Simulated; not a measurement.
# MoW: from a guess to a relaxed structure, part 2 of 2

Where does this trial cell of MoW go when cell and atoms are let free?

DFT PBE, scalar-relativistic, plane waves, PAW. Earlier steps stand in the parts before.

### 5 Relaxation on the finer mesh

The end of the coarse run is made exact in the group found at a tolerance of 0.06 Å and reduced to its primitive cell.

Contents of input.yaml:

```yaml
crystal:
  lattice:
    - [0.0, 2.6220866118, 2.6220866118]
    - [2.6220866118, 0.0, 2.6220866118]
    - [2.6220866118, 2.6220866118, 0.0]
  atoms:
    - { symbol: Mo, position: [0.5, 0.5, 0.5] }
    - { symbol: W, position: [0.0, 0.0, 0.0] }
basis:
  ecutwfc: 420
kpoints:
  mp_grid: { grid: [18, 18, 18] }
hamiltonian:
  xc: pbe
scf:
  occupations: { method: gaussian, width: 0.1 }
output:
  forces: true
  stress: true
  eigenvalues: true
  write_density: true
  write_potential: true
  elf: true
  volumetric_format: npy
relax:
  adjacent_minimum: "off"
  f_tol: 0.01
  max_steps: 80
  cell: { stress_tol: 0.05 }
```

Command:

```console
dft run input.yaml --threads 1 --pin off --max-ram 2560MiB --backend cpu --events-out ev --progress --plain --runs-dir out
```

The program printed:

```text
Warning: RAYON_NUM_THREADS=1 ignored (pool sized by the plan → 1); use --threads N
Engine: dft, x86_64-unknown-linux-gnu
Pseudopotentials: kind: paw
Pseudopotential: Mo, paw, valence charge 14, recommended cutoff 420 eV (normal), Mo.paw
Pseudopotential: W, paw, valence charge 14, recommended cutoff 420 eV (normal), W.paw
Functional definition: PBE
  parameter kappa = 0.804
  parameter beta = 0.06672455060314922
  exchange = pbe_x(kappa = kappa, mu = beta*pi^2/3)
  correlation = pbe_c(beta = beta)
Crystal: 2 atoms, lattice volume = 36.055 Å³
Basis set: ecut = 420 eV, 725 PW (Γ), exchange–correlation on 50×50×50 points (8 copies of the dense FFT grid, shifted against one another)
Bands: 18, of which v1, the nominal top of the filled ones, is band 14 counted from 1 (13 counted from 0)
Symmetry: 48 space group operations
Space group: Fm-3m (ITA 225), of the structure as read, at distance tolerance 3.3e-5 Å
k-points: 195 of 5832
Non-local potential: Mo, projectors of the file, l = 0: 3, l = 1: 2, l = 2: 2, l = 3: 1
Non-local potential: W, projectors of the file, l = 0: 3, l = 1: 2, l = 2: 2, l = 3: 1
PAW form: soft (Blöchl's): semilocal exchange-correlation on the pseudo side does not see the compensation charge
PAW one-centre angular grid: Mo, 590 points (default); XC on 64 Gauss nodes
PAW one-centre angular grid: W, 590 points (default); XC on 64 Gauss nodes
Initial density: superposition of atomic densities (neutral atoms: chi_scale 0, normalization atom), corrected by the library's trained network
Initial wavefunctions: pseudopotential atomic-orbital guess
Functional: x = pbe(κ = 0.804, μ = 0.2195149727645171), c = pbe(β = 0.06672455060314922)
SCF iter   1: F=—  HF=-15338.231223 eV  |F-HF|=—  |Δ(HF+E_count)|=         —  Δρ=5.90e-3  dr2=1.89e-2  ethr=1.77e-3  ⟨swp⟩=5.0  Hψ=15810  notcnv=0
preconditioner: auto → Kerker (q_TF=auto, 2.616 Å⁻¹)  [metal: Δε(μ)=0.014 eV  Ē_g=4.595 eV  σ=0.100 eV  W_gap=0.08  n_scr=14 (ndim 8)  ℏωp=21.4 eV  f_vac=0.000  D(μ)=2.29/eV (n_scr^D=26)]
SCF iter   2: F=—  HF=-15338.230587 eV  |F-HF|=—  |Δ(HF+E_count)|=   6.36e-4  Δρ=3.14e-3  dr2=4.88e-3  ethr=6.75e-5  ⟨swp⟩=1.1  Hψ=5129  notcnv=0
SCF iter   3: F=—  HF=-15338.230505 eV  |F-HF|=—  |Δ(HF+E_count)|=   8.22e-5  Δρ=3.38e-4  dr2=2.15e-5  ethr=1.74e-5  ⟨swp⟩=2.0  Hψ=3849  notcnv=0
SCF iter   4: F=—  HF=-15338.230517 eV  |F-HF|=—  |Δ(HF+E_count)|=   1.23e-5  Δρ=6.54e-5  dr2=1.37e-6  ethr=7.67e-8  ⟨swp⟩=2.2  Hψ=4840  notcnv=0
iter 5 did not close the SCF: its close was put off for the readings that it lacked (scf_convergence_deferred on its scf_iter line)
SCF iter   5: F=-15338.230517 eV  HF=-15338.230517 eV  |F-HF|=3.54e-8  |Δ(HF+E_count)|=   2.66e-7  Δρ=1.53e-5  dr2=9.63e-8  ethr=4.89e-9  ⟨swp⟩=2.3  Hψ=4401  notcnv=0
SCF iter   6: F=-15338.230517 eV  HF=-15338.230517 eV  |F-HF|=1.56e-10  |Δ(HF+E_count)|=   8.23e-9  Δρ=2.47e-6  dr2=1.83e-9  ethr=3.44e-10  ⟨swp⟩=6.5  Hψ=20191  notcnv=0
SCF 1 converged in 6 iterations: F = -15338.230517 eV  dr2 = 1.83e-9
relax step   1: F+E_penalty+E_count = -15338.23051733 eV  Δ(F+E_penalty+E_count) = +0.000e0 eV  max|allowed force component| = 3.478e-29 eV/Å  Δτ_max = 0.0000 Å  P = -0.745 GPa  Ω = 36.055 Å³  (6 SCF iters, dr2 threshold 1.00e-7 eV, accepted)
Crystal: 2 atoms, lattice volume = 35.732 Å³
Initial density: handed on by an earlier stage of this run
Initial wavefunctions: those handed on with the density
iter 1 solved again at ethr=7.73e-7 eV; its pass at ethr=3.10e-3 eV (dr2=2.16e-4 eV) is discarded
SCF iter   1: F=—  HF=-15338.230303 eV  |F-HF|=—  |Δ(HF+E_count)|=         —  Δρ=5.84e-4  dr2=1.87e-4  ethr=7.73e-7  ⟨swp⟩=2.1  Hψ=20209  notcnv=0
preconditioner: auto → Kerker (q_TF=auto, 2.620 Å⁻¹)  [metal: Δε(μ)=0.018 eV  Ē_g=4.641 eV  σ=0.100 eV  W_gap=0.10  n_scr=14 (ndim 8)  ℏωp=21.5 eV  f_vac=0.000  D(μ)=2.22/eV (n_scr^D=14)]
SCF iter   2: F=—  HF=-15338.230298 eV  |F-HF|=—  |Δ(HF+E_count)|=   4.52e-6  Δρ=3.25e-4  dr2=5.45e-5  ethr=6.70e-7  ⟨swp⟩=1.0  Hψ=3510  notcnv=0
SCF iter   3: F=—  HF=-15338.230295 eV  |F-HF|=—  |Δ(HF+E_count)|=   3.81e-6  Δρ=3.89e-5  dr2=7.60e-7  ethr=1.95e-7  ⟨swp⟩=1.5  Hψ=3640  notcnv=0
iter 4 did not close the SCF: its close was put off for the readings that it lacked (scf_convergence_deferred on its scf_iter line)
SCF iter   4: F=-15338.230294 eV  HF=-15338.230294 eV  |F-HF|=1.51e-8  |Δ(HF+E_count)|=   1.50e-7  Δρ=9.30e-6  dr2=3.35e-8  ethr=2.71e-9  ⟨swp⟩=1.8  Hψ=3876  notcnv=0
iter 5 did not close the SCF: its close was put off for the readings that it lacked (scf_convergence_deferred on its scf_iter line)
SCF iter   5: F=-15338.230294 eV  HF=-15338.230294 eV  |F-HF|=1.18e-9  |Δ(HF+E_count)|=   1.16e-9  Δρ=2.61e-6  dr2=2.32e-9  ethr=1.20e-10  ⟨swp⟩=2.1  Hψ=4624  notcnv=0
SCF iter   6: F=-15338.230294 eV  HF=-15338.230294 eV  |F-HF|=9.46e-11  |Δ(HF+E_count)|=  1.20e-10  Δρ=6.18e-7  dr2=1.85e-10  ethr=8.27e-12  ⟨swp⟩=4.7  Hψ=18113  notcnv=0
SCF 2 converged in 6 iterations: F = -15338.230294 eV  dr2 = 1.85e-10
relax step   2: F+E_penalty+E_count = -15338.23029443 eV  Δ(F+E_penalty+E_count) = +2.229e-4 eV  max|allowed force component| = 2.800e-29 eV/Å  Δτ_max = 0.0000 Å  P = +1.078 GPa  Ω = 35.732 Å³  energy of the carried Pulay correction = +9.822e-5 eV  (6 SCF iters, dr2 threshold 2.00e-7 eV, rejected (line search))
Crystal: 2 atoms, lattice volume = 35.923 Å³
iter 1 solved again at ethr=2.85e-7 eV; its pass at ethr=3.10e-3 eV (dr2=7.99e-5 eV) is discarded
SCF iter   1: F=—  HF=-15338.230870 eV  |F-HF|=—  |Δ(HF+E_count)|=         —  Δρ=3.47e-4  dr2=6.67e-5  ethr=2.85e-7  ⟨swp⟩=2.1  Hψ=19997  notcnv=0
preconditioner: auto → Kerker (q_TF=auto, 2.617 Å⁻¹)  [metal: Δε(μ)=0.019 eV  Ē_g=4.614 eV  σ=0.100 eV  W_gap=0.10  n_scr=14 (ndim 8)  ℏωp=21.5 eV  f_vac=0.000  D(μ)=2.24/eV (n_scr^D=14)]
SCF iter   2: F=—  HF=-15338.230870 eV  |F-HF|=—  |Δ(HF+E_count)|=   2.29e-7  Δρ=1.92e-4  dr2=1.92e-5  ethr=2.38e-7  ⟨swp⟩=1.0  Hψ=3510  notcnv=0
SCF iter   3: F=—  HF=-15338.230867 eV  |F-HF|=—  |Δ(HF+E_count)|=   3.67e-6  Δρ=2.42e-5  dr2=3.08e-7  ethr=6.84e-8  ⟨swp⟩=1.4  Hψ=3612  notcnv=0
SCF iter   4: F=—  HF=-15338.230870 eV  |F-HF|=—  |Δ(HF+E_count)|=   3.20e-6  Δρ=6.11e-6  dr2=1.54e-8  ethr=1.10e-9  ⟨swp⟩=1.8  Hψ=3803  notcnv=0
SCF iter   5: F=—  HF=-15338.230870 eV  |F-HF|=—  |Δ(HF+E_count)|=  2.91e-10  Δρ=1.70e-6  dr2=9.97e-10  ethr=5.51e-11  ⟨swp⟩=2.0  Hψ=4568  notcnv=0
SCF iter   6: F=—  HF=-15338.230870 eV  |F-HF|=—  |Δ(HF+E_count)|=  6.00e-11  Δρ=4.02e-7  dr2=8.08e-11  ethr=3.56e-12  ⟨swp⟩=2.3  Hψ=5800  notcnv=0
SCF iter   7: F=-15338.230870 eV  HF=-15338.230870 eV  |F-HF|=1.09e-11  |Δ(HF+E_count)|=  3.64e-12  Δρ=9.28e-8  dr2=3.87e-12  ethr=1.00e-12  ⟨swp⟩=5.3  Hψ=13757  notcnv=0
SCF 3 converged in 7 iterations: F = -15338.230870 eV  dr2 = 3.87e-12
relax step   3: F+E_penalty+E_count = -15338.23086990 eV  Δ(F+E_penalty+E_count) = -3.526e-4 eV  max|allowed force component| = 1.315e-28 eV/Å  Δτ_max = 0.0000 Å  P = -0.006 GPa  Ω = 35.923 Å³  energy of the carried Pulay correction = +4.025e-5 eV  (7 SCF iters, accepted)
Initial wavefunctions: pseudopotential atomic-orbital guess (no wavefunctions were taken with the density)
iter 1 solved again at ethr=3.08e-8 eV; its pass at ethr=3.10e-3 eV (dr2=8.63e-6 eV) is discarded
SCF iter   1: F=—  HF=-15338.230825 eV  |F-HF|=—  |Δ(HF+E_count)|=         —  Δρ=8.69e-6  dr2=4.05e-9  ethr=3.08e-8  ⟨swp⟩=3.3  Hψ=25625  notcnv=0
preconditioner: auto → Kerker (q_TF=auto, 2.617 Å⁻¹)  [metal: Δε(μ)=0.018 eV  Ē_g=4.614 eV  σ=0.100 eV  W_gap=0.10  n_scr=14 (ndim 8)  ℏωp=21.5 eV  f_vac=0.000  D(μ)=2.24/eV (n_scr^D=14)]
SCF iter   2: F=—  HF=-15338.230830 eV  |F-HF|=—  |Δ(HF+E_count)|=   4.90e-6  Δρ=4.55e-6  dr2=1.06e-9  ethr=1.45e-11  ⟨swp⟩=2.8  Hψ=6762  notcnv=0
iter 3 did not close the SCF: its close was put off for the readings that it lacked (scf_convergence_deferred on its scf_iter line)
SCF iter   3: F=-15338.230830 eV  HF=-15338.230830 eV  |F-HF|=1.82e-12  |Δ(HF+E_count)|=  4.02e-10  Δρ=3.88e-7  dr2=8.70e-12  ethr=3.77e-12  ⟨swp⟩=3.0  Hψ=6243  notcnv=0
iter 4 did not close the SCF: its close was put off for the readings that it lacked (scf_convergence_deferred on its scf_iter line)
SCF iter   4: F=-15338.230830 eV  HF=-15338.230830 eV  |F-HF|=0.00e0  |Δ(HF+E_count)|=  1.82e-12  Δρ=6.87e-8  dr2=6.84e-13  ethr=1.00e-12  ⟨swp⟩=1.0  Hψ=3510  notcnv=0
iter 5 did not close the SCF: its close was put off for the readings that it lacked (scf_convergence_deferred on its scf_iter line)
SCF iter   5: F=-15338.230830 eV  HF=-15338.230830 eV  |F-HF|=0.00e0  |Δ(HF+E_count)|=  7.28e-12  Δρ=9.34e-9  dr2=2.11e-14  ethr=1.00e-12  ⟨swp⟩=1.0  Hψ=3510  notcnv=0
iter 6 did not close the SCF: its close was put off for the readings that it lacked (scf_convergence_deferred on its scf_iter line)
SCF iter   6: F=-15338.230830 eV  HF=-15338.230830 eV  |F-HF|=7.28e-12  |Δ(HF+E_count)|=  1.09e-11  Δρ=8.23e-10  dr2=1.31e-16  ethr=1.00e-12  ⟨swp⟩=1.0  Hψ=3510  notcnv=0
SCF iter   7: F=-15338.230830 eV  HF=-15338.230830 eV  |F-HF|=3.64e-12  |Δ(HF+E_count)|=  3.64e-12  Δρ=2.00e-10  dr2=1.78e-17  ethr=1.00e-12  ⟨swp⟩=2.1  Hψ=8835  notcnv=0
SCF 4 converged in 7 iterations: F = -15338.230830 eV  dr2 = 1.78e-17
relax step   4: F+E_penalty+E_count = -15338.23082997 eV  Δ(F+E_penalty+E_count) = +3.992e-5 eV  max|allowed force component| = 5.627e-29 eV/Å  Δτ_max = 0.0000 Å  P = -0.006 GPa  Ω = 35.923 Å³  stress off target by 6.00e-3 GPa  SCF on the basis re-selected at this cell (its energy is not comparable with the rows above)  (7 SCF iters)
basis re-selected at this cell: Δ(F+E_penalty+E_count) = +3.992e-5 eV, ΔP = +0.000 GPa vs the last step (what re-selecting the basis moved, of the pressure what is left beyond the Pulay correction that the steps carried, after the strain that the cell walked since its last selection, with what the two solves' SCF thresholds leave and, on support functions, any second-order correction that the steps lacked; it is no measure of the basis error at this ecutwfc). This SCF's stress stands 6.00e-3 GPa from its target on what of the cell is left free (relax.cell.stress_tol is 5.00e-2 GPa) and its largest allowed force component is 5.63e-29 eV/Å (relax.f_tol is 1.00e-2 eV/Å): within both
SCF converged after 7 iterations
Free energy (F): -15338.230830 eV
Harris-Foulkes:  -15338.230830 eV  (|F-HF|=3.64e-12)
Internal energy: -15338.219620 eV  (E = F + TS)
E sigma→0 (E₀):  -15338.225225 eV
Entropy (-TS):   -0.011210 eV (-5.605 meV/atom)
Fermi energy:    18.653241 eV
--- Per-component energies (eV) ---
  E_band       = -219.234279
  E_kinetic    = 889.310677
  E_local      = -1688.038760  (includes V_loc(G=0)·N_el)
  E_nonlocal   = 147.880313
  E_hartree    = 583.337850
  E_xc         = -448.165284
  E_vxc        = -464.893302  (∫ρ·V_xc dr)
  E_paw        = -11764.810224  (= ΣΔE_a)
  E_vpaw       = -270.168895  (= ΣTr[D̂ρ^β])
  E_aug_tail   = -0.000012  (compensation charges beyond the density's cutoff)
  E_ewald      = -3057.734181
  E_smearing   = -0.011210  (= −TS)
  E_closure    = 0.000000  (closes the sum)
  Σ components = -15338.230830   (vs F -15338.230830, Δ=0.00e0)
--- Forces (eV/Å), atoms counted from 1 ---
  atom   1  Mo     0.00000000    -0.00000000     0.00000000
  atom   2  W     -0.00000000     0.00000000     0.00000000
  max |Σ_I F_I| component: 8.94e-29 eV/Å
--- Stress (GPa, compression-positive) ---
       -0.006002       0.000000       0.000000
        0.000000      -0.006002      -0.000000
        0.000000      -0.000000      -0.006002
  P = ⅓ Tr σ = -0.0060 GPa (-0.060 kbar)
--- Band table (eV; the first three rows and the last of 195) ---
  k-point 0: bands = ["-55.2934", "-42.1238", "-19.6136", "-19.6136", "-19.6136", "-16.1548", "-16.1548", "-16.1548", "11.0881", "14.4152", "14.4152", "14.8594", "14.8594", "14.8594", "22.8823", "22.8823", "22.8823", "25.5502"]
  k-point 1: bands = ["-55.2933", "-42.1238", "-19.6134", "-19.6123", "-19.6123", "-16.1603", "-16.1583", "-16.1583", "11.1625", "14.4640", "14.4640", "14.8575", "14.9075", "14.9075", "22.7895", "22.8180", "22.8180", "25.2963"]
  k-point 2: bands = ["-55.2929", "-42.1238", "-19.6131", "-19.6086", "-19.6086", "-16.1758", "-16.1682", "-16.1682", "11.3833", "14.6097", "14.6097", "14.8557", "15.0510", "15.0510", "22.5238", "22.6259", "22.6259", "24.6529"]
  k-point 194: bands = ["-55.2885", "-42.1207", "-19.7395", "-19.7231", "-19.5831", "-16.2809", "-16.1264", "-16.1227", "14.6015", "15.0542", "15.3044", "15.7392", "17.5671", "18.8581", "19.5250", "20.0132", "21.1869", "21.7184"]
--- Relaxed structure (3 steps of the walk, 2 accepted, 1 SCFs on fresh bases) ---
  F+E_penalty+E_count = -15338.23082997 eV   max|allowed force component| = 5.627e-29 eV/Å   (the final SCF, on the basis selected at the relaxed cell)
  cell:  # Å, volume = 35.9227 Å³
    - [-1.554088470033155e-33, 2.618864420537584, 2.618864420537584]
    - [2.618864420537584, -9.171669659212063e-34, 2.618864420537584]
    - [2.618864420537584, 2.618864420537584, -1.2483661480594195e-33]
  atoms:
    - { symbol: Mo, position: [0.49999999999999994, 0.49999999999999994, 0.49999999999999994] }
    - { symbol: W, position: [2.426814657132638e-47, -2.235452927896373e-47, -2.4964007404912803e-47] }
```

Wall time 87 s (1 thread of Intel Xeon at 2.50GHz (Skylake/Cascade Lake), shared host); peak memory 0.45 GiB.

Relaxation path:

| step | energy from step 1 (eV/cell) | largest force component (eV/Å) | pressure (GPa) | volume (Å³) |
| --- | --- | --- | --- | --- |
| 1 | 0.0000 | 0.0000 | -0.75 | 36.06 |
| 2 | 0.0002 | 0.0000 | 1.08 | 35.73 |
| 3 | -0.0004 | 0.0000 | -0.01 | 35.92 |
| 4 | -0.0003 | 0.0000 | -0.01 | 35.92 |

Step 1 is the start. Step 4 repeats the geometry before it on a plane-wave basis chosen anew for that cell, so its energy need not be comparable with the rows above. Step 2 was tried and not accepted.

Lengths and angles in the start's conventional setting:

|  | before | after | change |
| --- | --- | --- | --- |
| a (Å) | 5.244 | 5.238 | -0.1 % |
| b (Å) | 5.244 | 5.238 | -0.1 % |
| c (Å) | 5.244 | 5.238 | -0.1 % |
| volume (Å³/atom) | 18.03 | 17.96 | -0.4 % |
| shortest distance (Å) | 2.622 | 2.619 | -0.1 % |
| space group (0.01 Å) | Fm-3m | Fm-3m | same |

Forces and stress were held to the start's 48 operations: a distortion of lower symmetry was not tested.

The maps below are laid out on this run's own conventional cell (a, b, c = 5.238, 5.238, 5.238 Å).

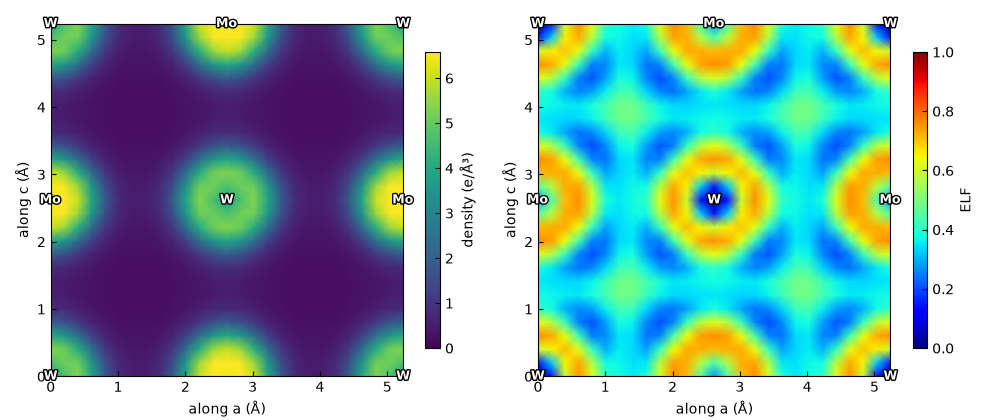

Density (left) and ELF (right) in a lattice plane of the grid's cell (edges 5.24 and 5.24 Å, at 0.000 of the third edge), which holds Mo and W. Only atoms in the plane are labelled. Both are smooth fields of the valence electrons: close to the nuclei they are not physical.

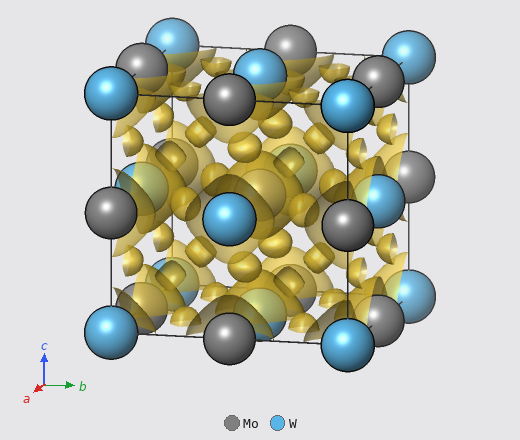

Surface of ELF = 0.43, drawn in one cell.

Outside the cores ELF peaks at 0.49 between the atoms, 1.7 Å from W.

### 6 Results

What follows sums up all 2 parts. Changes of volume or cell count from the first structure of part 1.

```
                              quantity                                                                      value
symmetry at the end (tolerance 0.05 Å)                                                space group Fm-3m (No. 225)
                     conventional cell  a = 5.238 Å, b = 5.238 Å, c = 5.238 Å, α = 90.00°, β = 90.00°, γ = 90.00°
                                volume                                                              17.96 Å³/atom
              energy over the elements                                                              +1.31 eV/atom
                       gap on the mesh                                                               none (metal)
```

**Reading.** The space group Fm-3m (No. 225) is kept, and the volume per atom grows by 7.3 % from the first guess. The formation energy is positive, so the separate elements lie lower. No finished test with a distortion of lower symmetry is shown, so the end may be a saddle point. Spin-orbit coupling is left out for W. Other magnetic orders were not searched.
